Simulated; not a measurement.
**LiNa− (doublet): correlated methods under varied settings at distance Li1–Na2 = 7.210 Å**

What do other methods and options give for LiNa− (doublet) at this geometry, and how long do they take?

The runs use an electronic-structure code, Gaussian basis; the settings change from run to run.

38 further runs of the same task are left out: 20 for a known fault of the program, 11 that didn't finish, 7 set aside as unsound or not needed.

## (1) The geometry

The geometry derives from a PBE0/def2-TZVPD stationary point (not a proven minimum). One bond is set to the value named and the two fragments are kept rigid.

2 atoms, charge -1, spin multiplicity 2.

Atoms are counted from 1 here; the program's logs count them from 0.

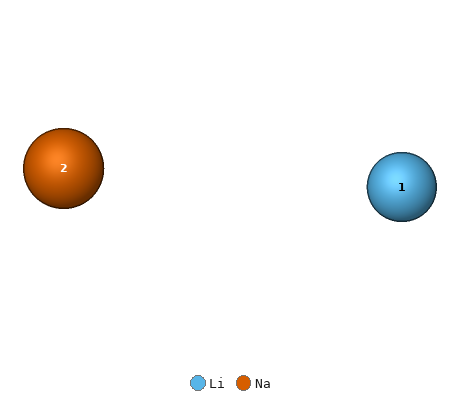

The geometry (lithium blue, sodium orange); atoms are numbered from 1 in the order of the file.

## (2) CCSDT(Q) on ROHF/def2-SVP

File in.yaml:

```yaml
crystal:
  periodic: [false, false, false]
  atoms:
    - {symbol: Li, position_ang: [0.000000, 0.000000, 0.000000]}
    - {symbol: Na, position_ang: [0.000000, 0.000000, 7.210000]}
basis:
  gaussian: {orbitals: def2-SVP}
total_charge: -1
magnetization: {spin_polarized: false, initial_magnetization: 1}
correlation: {method: ccsdt_q, electrons: outside_noble_gas}
```

Launch:

```bash
$ dft run in.yaml --threads 1 --pin off --events-out ev --progress --plain --max-ram 2393MiB
```

The program printed, cut to the lines that bear on the results:

```text
Functional definition: HF
  name "HF"
  cite "Fock, Z. Phys. 61, 126 (1930) doi:10.1007/BF01340294"
  parent pbe
[...]
384 factors; integrals over basis functions are off by at most 1.5e-7 eV
[...]
mean field -4604.50935003 eV, -169.2125975651 hartree, gradient 6.6e-6 eV, S^2 0.750000; 14 other end points of the search recorded, 0 dependent functions left out
[...]
determinant -4604.50935003 eV, -169.2125975651 hartree, with singles and doubles -4605.10010497 eV, -169.2343074087 hartree
determinant -4604.39566061 eV, -169.2084195560 hartree, with singles and doubles -4605.09830776 eV, -169.2342413626 hartree
determinant -4604.30566405 eV, -169.2051122434 hartree, with singles and doubles -4605.14511161 eV, -169.2359613721 hartree
determinant -4604.06687295 eV, -169.1963368325 hartree, with singles and doubles -4604.92277974 eV, -169.2277908267 hartree
determinant -4602.35592711 eV, -169.1334607325 hartree, with singles and doubles -4602.81106158 eV, -169.1501866156 hartree
determinant -4602.17644143 eV, -169.1268647553 hartree, with singles and doubles -4602.75646294 eV, -169.1481801526 hartree
determinant -4602.15702383 eV, -169.1261511718 hartree, with singles and doubles -4602.88501682 eV, -169.1529044205 hartree
determinant -4602.03728841 eV, -169.1217509760 hartree, with singles and doubles -4602.78115639 eV, -169.1490876200 hartree
determinant -4601.06470242 eV, -169.0860091004 hartree, with no singles and doubles
determinant -4604.50935003 eV, -169.2125975651 hartree, with singles and doubles -4605.09649793 eV, -169.2341748525 hartree
determinant -4604.30566405 eV, -169.2051122434 hartree, with singles and doubles -4605.11381001 eV, -169.2348110598 hartree
determinant -4604.50935003 eV, -169.2125975651 hartree, with singles and doubles -4605.11077986 eV, -169.2346997037 hartree
determinant -4604.39566061 eV, -169.2084195560 hartree, with singles and doubles -4605.11690774 eV, -169.2349248990 hartree
determinant -4604.30566405 eV, -169.2051122434 hartree, with singles and doubles -4605.11871471 eV, -169.2349913039 hartree
determinant -4604.06687295 eV, -169.1963368325 hartree, with singles and doubles -4604.90942689 eV, -169.2273001184 hartree
[...]
6 core orbitals not correlated: weight in the atoms' cores, before any rotation towards them, 1.000 or more for the frozen orbitals, at most 0.000 for the correlated occupied ones
reference -4604.30566405 eV, -169.2051122434 hartree; 2, 1 occupied and 16, 17 virtual orbitals, 384 factors
second order -0.48610177 eV of doubles, -0.05158765 eV of singles
cycle   1  -0.58867804 eV  change   -1.9e-1 eV  update   8.4e-2
[...]
cycle  25  -0.83352428 eV  change   -4.5e-9 eV  update   8.5e-8
perturbative correction 0.00000000 eV, 0.0000000000 hartree
WARN: these amplitudes may be one of several solutions (largest doubles amplitude 0.12, level shift 2.08 eV)
Total energy: -4605.13918833 eV, -169.2357436956 hartree
```

Run time: 2.8 s. Hardware: 1 thread of Arm Neoverse V1, shared host.

From the report: correlation -0.8335 eV; T1 0.069; largest double amplitude 0.12. The report flags that the cluster equations may have other roots.

## (3) CCSDT on ROHF/6-31++G**

File in.yaml:

```yaml
crystal:
  periodic: [false, false, false]
  atoms:
    - {symbol: Li, position_ang: [0.000000, 0.000000, 0.000000]}
    - {symbol: Na, position_ang: [0.000000, 0.000000, 7.210000]}
basis:
  gaussian: {orbitals: "6-31++G**"}
total_charge: -1
magnetization: {spin_polarized: false, initial_magnetization: 1}
correlation: {method: ccsdt, electrons: outside_noble_gas, diis_vectors: 2}
scf: {lower_state_search: full}
```

The command is unchanged.

The program printed, cut to the lines that bear on the results:

```text
Functional definition: HF
  name "HF"
  cite "Fock, Z. Phys. 61, 126 (1930) doi:10.1007/BF01340294"
  parent pbe
[...]
608 factors; integrals over basis functions are off by at most 2.2e-7 eV
[...]
mean field -4606.09371072 eV, -169.2708217465 hartree, gradient 1.4e-6 eV, S^2 0.750000; 17 other end points of the search recorded, 0 dependent functions left out
[...]
determinant -4606.09371072 eV, -169.2708217465 hartree, with singles and doubles -4606.79394113 eV, -169.2965547394 hartree
determinant -4606.06020714 eV, -169.2695905126 hartree, with singles and doubles -4606.83355724 eV, -169.2980106047 hartree
determinant -4605.84802335 eV, -169.2617929021 hartree, with singles and doubles -4606.85829347 eV, -169.2989196442 hartree
determinant -4605.61549274 eV, -169.2532475597 hartree, with singles and doubles -4606.58553757 eV, -169.2888960500 hartree
[...]
determinant -4606.06020714 eV, -169.2695905126 hartree, with singles and doubles -4606.82032178 eV, -169.2975242106 hartree
determinant -4605.84802335 eV, -169.2617929021 hartree, with singles and doubles -4606.81656849 eV, -169.2973862796 hartree
determinant -4605.61549274 eV, -169.2532475597 hartree, with singles and doubles -4606.60803067 eV, -169.2897226559 hartree
[...]
unrestricted determinant -4606.21566249 eV, -169.2753033914 hartree, S^2 1.2584
6 core orbitals not correlated: weight in the atoms' cores, before any rotation towards them, 1.000 or more for the frozen orbitals, at most 0.000 for the correlated occupied ones
reference -4605.84802335 eV, -169.2617929021 hartree; 2, 1 occupied and 34, 35 virtual orbitals, 608 factors
second order -0.55478878 eV of doubles, -0.07542132 eV of singles
cycle   1  -0.76277804 eV  change   -1.9e-1 eV  update   1.1e-1
[...]
cycle  58  -1.00644043 eV  change   -4.8e-8 eV  update   1.5e-7
WARN: these amplitudes may be one of several solutions (largest doubles amplitude 0.13, level shift 0.54 eV)
Total energy: -4606.85446378 eV, -169.2987789057 hartree
```

It took 12 s on 1 thread of Arm Neoverse V1, shared host.

From the report: correlation -1.0064 eV; T1 0.083; largest double amplitude 0.13. The report flags that the cluster equations may have other roots.

## (4) CCSD(T)/def2-SVP

File in.yaml:

```yaml
crystal:
  periodic: [false, false, false]
  atoms:
    - {symbol: Li, position_ang: [0.000000, 0.000000, 0.000000]}
    - {symbol: Na, position_ang: [0.000000, 0.000000, 7.210000]}
basis:
  gaussian: {orbitals: def2-SVP}
total_charge: -1
magnetization: {spin_polarized: false, initial_magnetization: 1}
hamiltonian: {xc: {name: PBE0}}
correlation: {method: ccsd_t, electrons: outside_noble_gas}
scf: {lower_state_search: light}
```

The command is unchanged.

The program printed, cut to the lines that bear on the results:

```text
Functional definition: PBE0
  name "PBE0"
  cite "Adamo & Barone, J. Chem. Phys. 110, 6158 (1999) doi:10.1063/1.478522"
  cite "Perdew, Burke & Ernzerhof, Phys. Rev. Lett. 77, 3865 (1996) doi:10.1103/PhysRevLett.77.3865"
  parent pbe
[...]
265 factors; integrals over basis functions are off by at most 1.8e-4 eV
[...]
mean field -4615.11283643 eV, -169.6022685031 hartree, gradient 7.4e-6 eV, S^2 0.750000; 5 other end points of the search recorded, 0 dependent functions left out
[...]
6 core orbitals not correlated: weight in the atoms' cores, before any rotation towards them, 1.000 or more for the frozen orbitals, at most 0.000 for the correlated occupied ones
reference -4604.24683890 eV, -169.2029504589 hartree; 2, 1 occupied and 16, 17 virtual orbitals, 265 factors
second order -0.50955534 eV of doubles, -0.09026406 eV of singles
cycle   1  -0.63238257 eV  change   -2.0e-1 eV  update   8.4e-2
[...]
cycle  20  -0.85108597 eV  change   -2.8e-7 eV  update   9.1e-7
perturbative correction -0.01136892 eV, -0.0004178002 hartree
WARN: these amplitudes may be one of several solutions (largest doubles amplitude 0.12, level shift 2.37 eV)
Total energy: -4605.10929379 eV, -169.2346450916 hartree
```

It took 3.1 s on 1 thread of Arm Neoverse V1, shared host.

From the report: correlation -0.8625 eV; T1 0.053; largest double amplitude 0.12. The orbitals are Kohn-Sham ones, so correlation energy and T1 don't compare with those on Hartree-Fock orbitals. The report flags that the cluster equations may have other roots.

## (5) CCSDT(Q)/B on ROHF/def2-mTZVP

File in.yaml:

```yaml
crystal:
  periodic: [false, false, false]
  atoms:
    - {symbol: Li, position_ang: [0.000000, 0.000000, 0.000000]}
    - {symbol: Na, position_ang: [0.000000, 0.000000, 7.210000]}
basis:
  gaussian: {orbitals: def2-mTZVP, point_charges: [{charge: 1.00, position_ang: [4.627, 0.990, 0.637]}]}
total_charge: -1
magnetization: {spin_polarized: false, initial_magnetization: 1}
correlation: {method: ccsdt_q_b, electrons: all}
```

Launched as before.

The program printed, cut to the lines that bear on the results:

```text
Functional definition: HF
  name "HF"
  cite "Fock, Z. Phys. 61, 126 (1930) doi:10.1007/BF01340294"
  parent pbe
[...]
363 factors; integrals over basis functions are off by at most 4.1e-8 eV
[...]
mean field -4609.21978909 eV, -169.3857030078 hartree, gradient 2.4e-6 eV, S^2 0.750000; 3 other end points of the search recorded, 0 dependent functions left out
determinant -4609.21978909 eV, -169.3857030078 hartree, with singles and doubles -4612.07272724 eV, -169.4905465508 hartree
determinant -4608.10583156 eV, -169.3447658236 hartree, with singles and doubles -4611.24883953 eV, -169.4602692360 hartree
determinant -4607.00386447 eV, -169.3042692800 hartree, with singles and doubles -4609.83918563 eV, -169.4084654108 hartree
determinant -4606.95567357 eV, -169.3024982970 hartree, with singles and doubles -4609.78916396 eV, -169.4066271480 hartree
reference -4609.21978909 eV, -169.3857030078 hartree; 8, 7 occupied and 14, 15 virtual orbitals, 363 factors
second order -2.62367120 eV of doubles, -0.00108846 eV of singles
cycle   1  -2.74225892 eV  change   -1.2e-1 eV  update   5.5e-2
[...]
cycle  15  -2.89442929 eV  change   -9.3e-7 eV  update   1.4e-6
perturbative correction 0.00431729 eV, 0.0001586576 hartree
Total energy: -4612.10990109 eV, -169.4919126647 hartree
```

It took 6.5 s on 1 thread of Arm Neoverse V1, shared host.

From the report: correlation -2.8901 eV; T1 0.015; largest double amplitude 0.09.

## (6) HF/aug-cc-pVDZ

File in.yaml:

```yaml
crystal:
  periodic: [false, false, false]
  atoms:
    - {symbol: Li, position_ang: [0.000000, 0.000000, 0.000000]}
    - {symbol: Na, position_ang: [0.000000, 0.000000, 7.210000]}
basis:
  gaussian: {orbitals: aug-cc-pVDZ}
total_charge: -1
magnetization: {spin_polarized: false, initial_magnetization: 1}
hamiltonian: {xc: hf}
output: {forces: true, orbitals: {seedname: orbitals}}
```

Launched as before.

The program printed, cut to the lines that bear on the results:

```text
Functional definition: HF
  name "HF"
  cite "Fock, Z. Phys. 61, 126 (1930) doi:10.1007/BF01340294"
  parent pbe
[...]
451 factors; integrals over basis functions are off by at most 2.4e-4 eV
[...]
mean field -4606.43920085 eV, -169.2835182748 hartree, gradient 1.6e-5 eV, S^2 0.750000; 6 other end points of the search recorded, 0 dependent functions left out
[...]
reference -4606.43920085 eV, -169.2835182748 hartree; 8, 7 occupied and 42, 43 virtual orbitals, 451 factors
Total energy: -4606.43920085 eV, -169.2835182748 hartree
Atom 0 at     0.000000     0.000000     0.000000 Å, force    -0.000000    -0.000000     0.029976 eV/Å
Atom 1 at     0.000000     0.000000     7.210000 Å, force    -0.000000     0.000000    -0.029976 eV/Å
Dipole moment:    -0.000000    -0.000000    -0.817180 e Å
```

Run time: 0.78 s. Hardware: 1 thread of Arm Neoverse V1, shared host.

[end of part 1 of 2]
